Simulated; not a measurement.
# ScOs2 (P6_3/mmc): Migdal–Eliashberg transition temperature

Aim: the phonon-mediated transition temperature of ScOs2 (P6_3/mmc) at ambient pressure, over a range of μ*. The cell shown first is a relaxed one, from steps not shown here.

Program: an electronic-structure code. Level of theory: DFT PBEsol, scalar-relativistic, plane waves, PAW; PAW set soft_1. Results are calculated unless marked as measured.

**What experiment says.**

“Superconductivity in a breathing kagome metals ROs2 (R = Sc, Y, Lu)” (2023, pmc:10550963) reports for ScOs2, by heat capacity (arc-melted polycrystal): superconducting transition temperature (Tc from equal-entropy construction) 5.36 K.

### 1. The cell after earlier relaxation steps

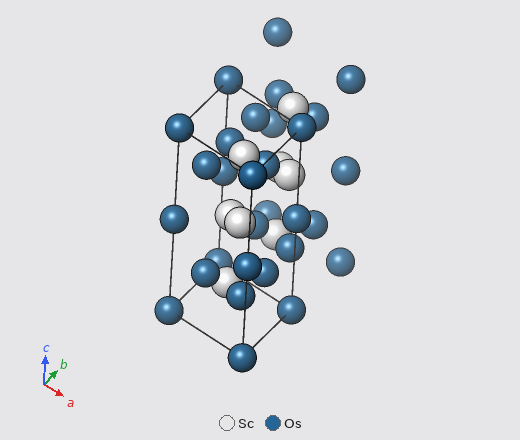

The cell as given, from a free direction (scandium white, osmium blue). 1×2×1 cells are drawn. Some periodic images of atoms are drawn too.

### 2. Resistivity: q 3×3×1, k 6×6×3, scattering 8×8×8

The run that gives the couplings also evaluates McMillan's and Allen and Dynes's formulas and, where asked, the Eliashberg equations, over a range of μ*.

input.yaml

```yaml
crystal:
  lattice:
    - [5.145736262, 0.0, 0.0]
    - [-2.572868131, 4.4563383241, 0.0]
    - [0.0, 0.0, 8.5152155545]
  atoms:
    - { symbol: Sc, position: [0.3333333333, 0.6666666667, 0.4336438347] }
    - { symbol: Sc, position: [0.6666666667, 0.3333333333, 0.5663561653] }
    - { symbol: Sc, position: [0.6666666667, 0.3333333333, 0.9336438347] }
    - { symbol: Sc, position: [0.3333333333, 0.6666666667, 0.0663561653] }
    - { symbol: Os, position: [0.1727113332, 0.3454226664, 0.75] }
    - { symbol: Os, position: [0.1727113332, 0.8272886668, 0.75] }
    - { symbol: Os, position: [0.3454226664, 0.1727113332, 0.25] }
    - { symbol: Os, position: [0.8272886668, 0.6545773336, 0.25] }
    - { symbol: Os, position: [0.6545773336, 0.8272886668, 0.75] }
    - { symbol: Os, position: [0.0, 0.0, 0.0] }
    - { symbol: Os, position: [0.8272886668, 0.1727113332, 0.25] }
    - { symbol: Os, position: [0.0, 0.0, 0.5] }
kpoints:
  mp_grid: { grid: [6, 6, 3] }
hamiltonian:
  xc: pbesol
  pseudopotentials: { kind: paw, paw: { folder: soft_1 }, xc_functional: pbe }
scf:
  occupations: { method: methfessel_paxton, width: 0.2 }
output:
  eigenvalues: true
phonons:
  method: dfpt
  qmesh: [3, 3, 1]
  temperatures: { t_max: 1000, t_step: 50 }
  qpath:
    path:
      - [[0.0, 0.0, 0.0], [0.5, 0.0, 0.0], [0.33333333, 0.33333333, 0.0], [0.0, 0.0, 0.0], [0.0, 0.0, 0.5], [0.5, 0.0, 0.5], [0.33333333, 0.33333333, 0.5], [0.0, 0.0, 0.5]]
      - [[0.5, 0.0, 0.5], [0.5, 0.0, 0.0]]
      - [[0.33333333, 0.33333333, 0.5], [0.33333333, 0.33333333, 0.0]]
    npoints: 10
  electrical_resistivity:
    mesh: [8, 8, 8]
    temperatures: [20.0, 50.0, 80.0, 100.0, 150.0, 200.0, 273.0, 300.0, 400.0, 500.0, 600.0, 800.0]
  superconductivity: { mesh: [8, 8, 8] }
```

The run is started by

```sh
dft run input.yaml --threads 8 --pin off --max-ram 20480MiB --backend cpu --events-out ev --progress --plain --runs-dir out
```

Numbers of over 12 decimals in the logs are rounded to 6 here.

Log:

```text
Engine: dft, aarch64-unknown-linux-gnu
Pseudopotentials: kind: paw
Pseudopotential: Sc, paw, valence charge 11, recommended cutoff 420 eV (normal), soft_1/Sc.paw
Pseudopotential: Os, paw, valence charge 16, recommended cutoff 420 eV (normal), soft_1/Os.paw
Functional definition: PBEsol
  exchange = pbesol_x
  correlation = pbesol_c
Crystal: 12 atoms, lattice volume = 195.264 Å³
Basis set: ecut = 420 eV, 3851 PW (Γ), exchange–correlation on 72×72×120 points (8 copies of the dense FFT grid, shifted against one another)
Bands: 104, of which v1, the nominal top of the filled ones, is band 86 counted from 1 (85 counted from 0)
Symmetry: 24 space group operations
k-points: 14 of 108
Non-local potential: Sc, projectors of the file, l = 0: 3, l = 1: 2, l = 2: 3, l = 3: 1
Non-local potential: Os, projectors of the file, l = 0: 3, l = 1: 2, l = 2: 2, l = 3: 1
PAW form: soft (Blöchl's): semilocal exchange-correlation on the pseudo side does not see the compensation charge
PAW frozen core: Sc, regenerated for the run's functional, and the local potential with it (the file was generated under x = pbe(κ = 0.804, μ = 0.219515), c = pbe(β = 0.066725))
PAW frozen core: Os, regenerated for the run's functional, and the local potential with it (the file was generated under x = pbe(κ = 0.804, μ = 0.219515), c = pbe(β = 0.066725))
PAW one-centre angular grid: Sc, 590 points (default); XC on 64 Gauss nodes
PAW one-centre angular grid: Os, 590 points (default); XC on 64 Gauss nodes
Initial density: superposition of atomic densities (chi_scale 0.1, normalization cell, long waves kept (reshape's long-wave potential 0.00 eV rms))
Initial wavefunctions: pseudopotential atomic-orbital guess
Functional: x = pbesol(κ = 0.804, μ = 0.123457), c = pbesol(β = 0.046)
SCF iter   1: F=—  HF=-98479.505841 eV  |F-HF|=—  |Δ(HF+E_count)|=         —  Δρ=1.52e-1  dr2=1.05e2  ethr=3.10e-3  ⟨swp⟩=4.1  Hψ=4423  notcnv=0
preconditioner: auto → Kerker (q_TF=auto, 2.671 Å⁻¹)  [metal: Δε(μ)=0.017 eV  Ē_g=4.654 eV  σ=0.200 eV  W_gap=0.07  n_scr=66 (ndim 8)  ℏωp=23.2 eV  f_vac=0.000  D(μ)=18.55/eV (n_scr^D=244)]
SCF iter   2: F=—  HF=-98471.049644 eV  |F-HF|=—  |Δ(HF+E_count)|=    8.46e0  S|Δr|=    0.00e0  Δρ=7.24e-2  dr2=2.48e1  ethr=3.10e-3  ⟨swp⟩=2.1  Hψ=2343  notcnv=0  defer=91
SCF iter   3: F=—  HF=-98468.429345 eV  |F-HF|=—  |Δ(HF+E_count)|=    2.62e0  S|Δr|=    0.00e0  Δρ=1.34e-2  dr2=7.53e-1  ethr=3.10e-3  ⟨swp⟩=3.0  Hψ=2453  notcnv=0  defer=90
SCF iter   4: F=—  HF=-98468.305061 eV  |F-HF|=—  |Δ(HF+E_count)|=   1.24e-1  S|Δr|=    0.00e0  Δρ=3.04e-3  dr2=2.43e-2  ethr=4.38e-4  ⟨swp⟩=2.3  Hψ=1790  notcnv=0  defer=91
SCF iter   5: F=—  HF=-98468.301567 eV  |F-HF|=—  |Δ(HF+E_count)|=   3.49e-3  S|Δr|=    0.00e0  Δρ=7.98e-4  dr2=1.66e-3  ethr=1.41e-5  ⟨swp⟩=2.0  Hψ=1912  notcnv=0  defer=91
SCF iter   6: F=—  HF=-98468.301442 eV  |F-HF|=—  |Δ(HF+E_count)|=   1.25e-4  S|Δr|=    0.00e0  Δρ=1.91e-4  dr2=9.83e-5  ethr=9.65e-7  ⟨swp⟩=2.0  Hψ=1599  notcnv=0  defer=91
SCF iter   7: F=—  HF=-98468.301427 eV  |F-HF|=—  |Δ(HF+E_count)|=   1.53e-5  S|Δr|=    0.00e0  Δρ=2.89e-5  dr2=2.26e-6  ethr=5.71e-8  ⟨swp⟩=2.1  Hψ=2097  notcnv=0  defer=91
SCF iter   8: F=—  HF=-98468.301209 eV  |F-HF|=—  |Δ(HF+E_count)|=   2.18e-4  S|Δr|=    0.00e0  Δρ=6.58e-6  dr2=1.67e-7  ethr=1.32e-9  ⟨swp⟩=2.0  Hψ=2052  notcnv=0  defer=91
SCF iter   9: F=—  HF=-98468.301209 eV  |F-HF|=—  |Δ(HF+E_count)|=   2.23e-8  S|Δr|=    0.00e0  Δρ=2.11e-6  dr2=1.51e-8  ethr=9.70e-11  ⟨swp⟩=2.1  Hψ=1678  notcnv=0  defer=91
SCF iter  10: F=—  HF=-98468.301209 eV  |F-HF|=—  |Δ(HF+E_count)|=   3.11e-9  S|Δr|=    0.00e0  Δρ=5.11e-7  dr2=6.81e-10  ethr=8.78e-12  ⟨swp⟩=2.0  Hψ=2085  notcnv=0  defer=91
[...]
SCF 1 converged in 12 iterations: F = -98468.301209 eV  dr2 = 1.97e-12
  greatest PAW one-centre occupation: 1.000 electrons in one spin orbital (limit 2), on the Os atom at site 8 (counted from 0), in its partial waves of l = 0
phonons: the bands overlap, so this run is a metal and interpolates without the dipole-dipole term. If the crystal is really an insulator or semiconductor, its LO-TO splitting is missing
NSCF: frozen V_eff on 14 k-points
NSCF: frozen V_eff on 34 k-points
DFPT response loops at q = (0, 0, 0) (fractional): preconditioner auto → Kerker (q_TF=auto, 2.671 Å⁻¹) (partly filled bands, converged f_vac=0.000); β = 1.00, the filter's whole step (`scf.mixing.beta` (0.50) is not read by the response loops under this deck's `scf.mixing.preconditioner`; to damp them name `kerker` or `kerker_dos`, under which they read `scf.mixing.beta`, and type it under 1.00, their step now; both keys bind the ground state too); Broyden in place of MSR1
NSCF: frozen V_eff on 216 k-points
DFPT response loops at q = (0, 0.333333, 0) (fractional): mixed as the last ones told, above
NSCF: frozen V_eff on 114 k-points
DFPT response loops at q = (0.333333, 0.333333, 0) (fractional): mixed as the last ones told, above
[...]
SCF iter   3: F=—  HF=-98468.429345 eV  |F-HF|=—  |Δ(HF+E_count)|=    2.62e0  S|Δr|=    0.00e0  Δρ=1.34e-2  dr2=7.53e-1  ethr=3.10e-3  ⟨swp⟩=3.0  Hψ=2453  notcnv=0  defer=90
SCF iter   4: F=—  HF=-98468.305061 eV  |F-HF|=—  |Δ(HF+E_count)|=   1.24e-1  S|Δr|=    0.00e0  Δρ=3.04e-3  dr2=2.43e-2  ethr=4.38e-4  ⟨swp⟩=2.3  Hψ=1790  notcnv=0  defer=91
SCF iter   5: F=—  HF=-98468.301567 eV  |F-HF|=—  |Δ(HF+E_count)|=   3.49e-3  S|Δr|=    0.00e0  Δρ=7.98e-4  dr2=1.66e-3  ethr=1.41e-5  ⟨swp⟩=2.0  Hψ=1912  notcnv=0  defer=91
SCF iter   6: F=—  HF=-98468.301442 eV  |F-HF|=—  |Δ(HF+E_count)|=   1.25e-4  S|Δr|=    0.00e0  Δρ=1.91e-4  dr2=9.83e-5  ethr=9.65e-7  ⟨swp⟩=2.0  Hψ=1599  notcnv=0  defer=91
SCF iter   7: F=—  HF=-98468.301427 eV  |F-HF|=—  |Δ(HF+E_count)|=   1.53e-5  S|Δr|=    0.00e0  Δρ=2.89e-5  dr2=2.26e-6  ethr=5.71e-8  ⟨swp⟩=2.1  Hψ=2097  notcnv=0  defer=91
SCF iter   8: F=—  HF=-98468.301209 eV  |F-HF|=—  |Δ(HF+E_count)|=   2.18e-4  S|Δr|=    0.00e0  Δρ=6.58e-6  dr2=1.67e-7  ethr=1.32e-9  ⟨swp⟩=2.0  Hψ=2052  notcnv=0  defer=91
SCF iter   9: F=—  HF=-98468.301209 eV  |F-HF|=—  |Δ(HF+E_count)|=   2.23e-8  S|Δr|=    0.00e0  Δρ=2.11e-6  dr2=1.51e-8  ethr=9.70e-11  ⟨swp⟩=2.1  Hψ=1678  notcnv=0  defer=91
SCF iter  10: F=—  HF=-98468.301209 eV  |F-HF|=—  |Δ(HF+E_count)|=   3.11e-9  S|Δr|=    0.00e0  Δρ=5.11e-7  dr2=6.81e-10  ethr=8.78e-12  ⟨swp⟩=2.0  Hψ=2085  notcnv=0  defer=91
SCF iter  11: F=—  HF=-98468.301209 eV  |F-HF|=—  |Δ(HF+E_count)|=  1.75e-10  S|Δr|=    0.00e0  Δρ=1.12e-7  dr2=4.15e-11  ethr=1.00e-12  ⟨swp⟩=1.6  Hψ=1415  notcnv=0  defer=91
[...]
500.00      1.4375e2              no      1.8371e2      1.8371e2      6.3825e1        1.4917e2          1.4551e2
    600.00      1.7017e2              no      2.1667e2      2.1667e2      7.7157e1        1.7683e2          1.7230e2
    800.00      2.1926e2              no      2.7679e2      2.7679e2      1.0420e2        2.2872e2          2.2212e2
  mean free path at 20 K (of a tensor a third of its trace): 1147 nm by what each carries, 795 by the Fermi surface alone
  Hall coefficient in a weak field at 20 K (a third of the trace): 5.170e-11 m³/C (as a tensor it moves by 34.6 % between the two finest meshes); by each state's relaxation time: 5.297e-11 m³/C; by a constant relaxation time: -2.597e-11 m³/C
  mean free path at 50 K (of a tensor a third of its trace): 32.5 nm by what each carries, 25.0 by the Fermi surface alone
  Hall coefficient in a weak field at 50 K (a third of the trace): 9.153e-11 m³/C (as a tensor it moves by 46.1 % between the two finest meshes); by each state's relaxation time: 8.511e-11 m³/C; by a constant relaxation time: -1.935e-11 m³/C
  mean free path at 80 K (of a tensor a third of its trace): 11.2 nm by what each carries, 9.16 by the Fermi surface alone
  mean free path at 100 K (of a tensor a third of its trace): 7.64 nm by what each carries, 6.37 by the Fermi surface alone
  mean free path at 150 K (of a tensor a third of its trace): 4.33 nm by what each carries, 3.70 by the Fermi surface alone
  Hall coefficient in a weak field at 150 K (a third of the trace): (none: it, or that of a finer mesh, parts from a neighbouring mesh's by over half of the finer one's) (as a tensor it moves by 52.4 % between the two finest meshes); by each state's relaxation time: 9.479e-11 m³/C; by a constant relaxation time: -2.395e-12 m³/C
  mean free path at 200 K (of a tensor a third of its trace): 3.08 nm by what each carries, 2.65 by the Fermi surface alone
  Hall coefficient in a weak field at 200 K (a third of the trace): 1.077e-10 m³/C (as a tensor it moves by 43.8 % between the two finest meshes); by each state's relaxation time: 9.952e-11 m³/C; by a constant relaxation time: 4.024e-12 m³/C
  mean free path at 273 K (of a tensor a third of its trace): 2.19 nm by what each carries, 1.91 by the Fermi surface alone
  Hall coefficient in a weak field at 273 K (a third of the trace): 1.146e-10 m³/C (as a tensor it moves by 37.1 % between the two finest meshes); by each state's relaxation time: 1.066e-10 m³/C; by a constant relaxation time: 1.257e-11 m³/C
  mean free path at 300 K (of a tensor a third of its trace): 1.99 nm by what each carries, 1.73 by the Fermi surface alone
  Hall coefficient in a weak field at 300 K (a third of the trace): 1.173e-10 m³/C (as a tensor it moves by 35.8 % between the two finest meshes); by each state's relaxation time: 1.094e-10 m³/C; by a constant relaxation time: 1.552e-11 m³/C
  mean free path at 400 K (of a tensor a third of its trace): 1.48 nm by what each carries, 1.29 by the Fermi surface alone
  Hall coefficient in a weak field at 400 K (a third of the trace): 1.269e-10 m³/C (as a tensor it moves by 34.7 % between the two finest meshes); by each state's relaxation time: 1.193e-10 m³/C; by a constant relaxation time: 2.556e-11 m³/C
  mean free path at 500 K (of a tensor a third of its trace): 1.19 nm by what each carries, 1.04 by the Fermi surface alone
  Hall coefficient in a weak field at 500 K (a third of the trace): 1.367e-10 m³/C (as a tensor it moves by 34.5 % between the two finest meshes); by each state's relaxation time: 1.294e-10 m³/C; by a constant relaxation time: 3.465e-11 m³/C
  mean free path at 600 K (of a tensor a third of its trace): 1.00 nm by what each carries, 0.877 by the Fermi surface alone
  Hall coefficient in a weak field at 600 K (a third of the trace): 1.472e-10 m³/C (as a tensor it moves by 32.8 % between the two finest meshes); by each state's relaxation time: 1.402e-10 m³/C; by a constant relaxation time: 4.332e-11 m³/C
  mean free path at 800 K (of a tensor a third of its trace): 0.781 nm by what each carries, 0.676 by the Fermi surface alone
  Hall coefficient in a weak field at 800 K (a third of the trace): 1.708e-10 m³/C (as a tensor it moves by 29.0 % between the two finest meshes); by each state's relaxation time: 1.643e-10 m³/C; by a constant relaxation time: 6.038e-11 m³/C
  the resistivity times a path that all electrons share, by the Fermi surface of the deck's mesh alone (a third of the trace): 1.547e-15 Ω·m²
  not converged in the mesh (λ; λ_tr; the resistivity at 20 K by 15.63 %; the resistivity at 50 K by 7.28 %; the resistivity at 80 K by 13.90 %; the resistivity at 100 K by 14.40 %; the resistivity at 150 K by 11.12 %; the resistivity at 200 K by 8.65 %; the resistivity at 273 K by 6.56 %; the resistivity at 300 K by 6.43 %; the resistivity at 400 K by 6.07 %; the resistivity at 500 K by 5.97 %; the resistivity at 60 [...]
  vibrations of 9 cells: unjudged by the run; compare a larger repeat
  the changes of the potential over all sites missed a rigid shift's by 0.00 % (the site terms' by 0.06 %)
  at the force constants' own smearing the fine mesh and the k-points of their solves give squared frequencies that differ by 31.7 % of the larger at the most, at (0.3333, 0.3333, 0)
--- Superconductivity: potentials and phonons of a 3×3×1 supercell ---
           mesh         λ    ħω_log (meV)  μ* declared at (meV)
          8×8×8    0.8904          13.633               15.656
          4×4×4    2.2532          15.129               18.170
  λ by the species' shares of the modes' patterns: Sc 0.1331, Os 0.7573
  with the Fermi level up to 32.5 meV (the hardest mode) off, states and modes as they are: density of states 5.1527 to 8.6661 /eV of one spin and cell, λ 0.7998 to 1.3002
  transition temperature on the deck's mesh (K), isotropic and anisotropic, restricted to the Fermi surface (FSR) and over the full bandwidth (FBW), and the last with the density of states resolved in a narrower window:
        μ*   McMillan   Allen–Dynes      iso. FSR      iso. FBW    aniso. FSR    aniso. FBW  narrow window
      0.08     10.133        10.722        10.343        11.794        10.786        12.113         12.099
      0.10      9.093         9.573         9.099        10.458         9.556        10.802         10.787
      0.12      8.082         8.472         7.923         9.182         8.393         9.549          9.534
      0.13      7.589         7.940         7.363         8.567         7.838         8.946          8.930
      0.14      7.105         7.421         6.821         7.970         7.301         8.359          8.342
      0.16      6.170         6.423         5.798         6.827         6.284         7.237          7.218
      0.20      4.446         4.603         4.005         4.778         4.491         5.223          5.202
  isotope coefficients −∂ln Tc/∂ln M under μ* = 0.13, the force constants as they are, of the isotropic transitions restricted to the Fermi surface and over the full bandwidth: Sc 0.035 and 0.037, Os 0.401 and 0.405
  gaps at the Fermi level over the full bandwidth under μ* = 0.1, 2.700 K: 0.710 to 2.504 meV
  gaps at the Fermi level over the full bandwidth under μ* = 0.13, 2.236 K: 0.482 to 2.078 meV
  gaps at the Fermi level over the full bandwidth under μ* = 0.16, 1.809 K: 0.300 to 1.691 meV
  not converged in the mesh (λ, the transition temperature): between neighbouring meshes, the two finest first, λ moves by 153.04 % and the anisotropic transition temperature over the full bandwidth at μ* = 0.13 by 94.72 %; converged means that the two finest part by at most 2.00 % and 5.00 %
  vibrations of 9 cells: unjudged by the run; compare a larger repeat
  the changes of the potential over all sites missed a rigid shift's by 0.00 % (the site terms' by 0.06 %)
  at the force constants' own smearing the fine mesh and the k-points of their solves give squared frequencies that differ by 31.7 % of the larger at the most, at (0.3333, 0.3333, 0)
[key lines of the parts left out:]
SCF converged after 12 iterations
Free energy (F): -98468.301209 eV
Fermi energy:    19.304390 eV
```

Wall time 20 min (8 threads of Arm Neoverse V2, shared host); peak memory 13 GiB.

The column dr2 measures how far the density is from self-consistency, as an energy; F and HF (Harris–Foulkes) agree once it is small.

This step gave:

| Quantity | Value |
| --- | --- |
| volume per atom | 16.27 Å³/atom |
| metallic on mesh | yes |
| gap on the k-mesh | 0 eV |
| zero point energy | 0.3354 eV/cell |
| share of imaginary modes in the plain interpolation between solved wavevectors | 0 |
| highest frequency, solved or plainly interpolated | 259.6 cm⁻¹ |
| Debye temperature (second moment) | 301 K |
| resistivity at 300 K | 87.09 μΩ cm, mean of the axes |
| coupling constant λ | 0.8904 |
| density of states at the Fermi level | 5.56 states/eV a spin and cell |
| log mean phonon energy ħω_log | 13.63 meV |
| transport coupling constant λ_tr | 0.881, 0.881, 0.8873 (xx, yy, zz) |
| Drude plasma energy | 3, 3, 5.262 eV (xx, yy, zz) |
| resistivity times mean free path | 20.28, 20.28, 5.85 × 10⁻¹⁶ Ω m² (xx, yy, zz) |
| second-moment phonon energy ħω₂ | 15.66 meV |

Transition temperatures:

```
  μ*  McMillan Tc (K)  Allen–Dynes Tc (K)  isotropic Fermi-surface Tc (K)  isotropic full bandwidth Tc (K)  anisotropic Fermi-surface Tc (K)  anisotropic full bandwidth Tc (K)  anisotropic narrow window Tc (K)
0.08             10.1                10.7                            10.3                             11.8                              10.8                               12.1                              12.1
 0.1             9.09                9.57                             9.1                             10.5                              9.56                               10.8                              10.8
0.12             8.08                8.47                            7.92                             9.18                              8.39                               9.55                              9.53
0.13             7.59                7.94                            7.36                             8.57                              7.84                               8.95                              8.93
0.14             7.11                7.42                            6.82                             7.97                               7.3                               8.36                              8.34
0.16             6.17                6.42                             5.8                             6.83                              6.28                               7.24                              7.22
 0.2             4.45                 4.6                            4.01                             4.78                              4.49                               5.22                               5.2
```

The Eliashberg function α²F has structure finer than the step of the table below, so its rows give means over 2 meV, whole bins alone (the curve runs from 0.127 to 32.3 meV). Peaks (meV: height): α²F 11.3: 0.748, 12.8: 0.446, 13.8: 0.584, 14.8: 1.03, 20.2: 0.326, 28.5: 0.250; α²F tr 11.3: 0.755, 12.8: 0.436, 13.8: 0.654, 14.8: 1.14, 20.2: 0.356, 29.3: 0.259.

Eliashberg function α²F against phonon energy; means over each step:

```
phonon energy (meV)      α²F   α²F tr
                  2   9.2e-4   3.6e-4
                  4  0.00880  0.00563
                  6   0.0290   0.0255
                  8    0.114    0.106
                 10    0.447    0.422
                 12    0.432    0.434
                 14    0.448    0.465
                 16    0.562    0.575
                 18    0.233    0.231
                 20    0.222    0.250
                 22    0.182    0.176
                 24    0.152    0.151
                 26   0.0617   0.0659
                 28    0.142    0.126
                 30    0.153    0.167
```

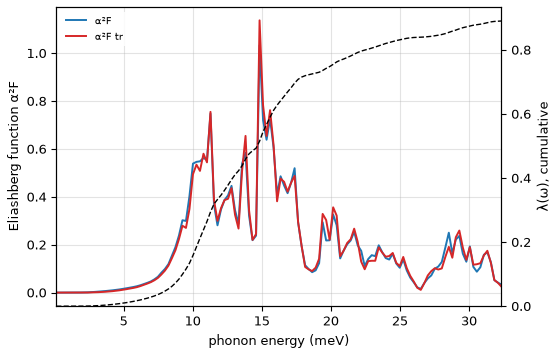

Eliashberg function α²F against phonon energy. The dashed line is the running λ.

(Part 1 of 2 ends here.)

[Logs are printed without paths, hosts, clocks, repeated set-up lines and the standing remarks that a program may print on its own settings, such as how far it seeks lower states.]

[Hosts, paths, dates, database ids (printed as entryN), source tags and the programs' standing remarks are cut or masked in the printed files.]
